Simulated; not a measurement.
# Vibrational spectrum of crystalline Li₂O

Li₂O, cubic, space group Fm3̄m (No. 225), a = 4.626 Å. The phonons were computed with PBE by density-functional perturbation theory on 4 × 4 × 4 wavevectors (a plane-wave cutoff of 420 eV and 8 × 8 × 8 k-points), at the computed lattice constants. The density of states beside it is slightly smoothed.

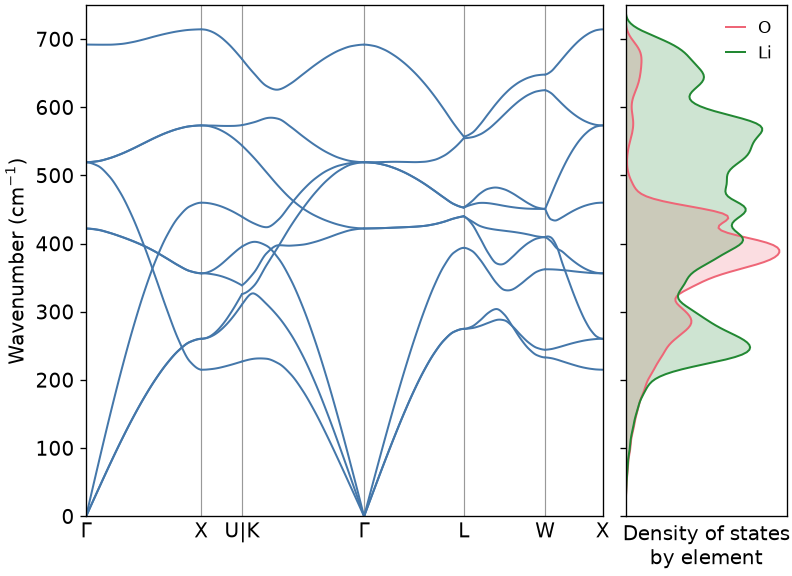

The slopes of the acoustic branches next to Γ give speeds of sound towards X of 5.2 km/s for the two transverse waves and 10.1 km/s for the longitudinal one. Along Γ–L, for example, the two lowest branches coincide: they are the transverse acoustic pair, which reaches 275 cm⁻¹ at L. The zero-point energy comes to 78 meV per atom. Close to Γ the long-range electric field of the longitudinal optical vibrations matters: towards X the highest mode starts at 692 cm⁻¹, while without that field no zone-centre mode would lie above 519 cm⁻¹.

| point | frequencies (cm⁻¹) |
| --- | --- |
| Γ | 0.0 (3×), 422 (2×), 519 (3×), 692 |
| X | 215, 260, 261, 356 (2×), 460, 573 (2×), 714 |
| U, K | 227, 311, 326, 339, 396, 440, 544, 574, 671 |
| L | 275 (2×), 394, 440 (2×), 453 (2×), 555, 557 |
| W | 233, 244, 362, 409 (2×), 451 (2×), 625, 648 |

Cost of the run (DFPT phonons, PBE, Li2O, 3 atoms, k-mesh 8×8×8, cutoff 420 eV, q-mesh 4×4×4): 86 s of wall time on 4 threads of Arm Neoverse V1, shared host.
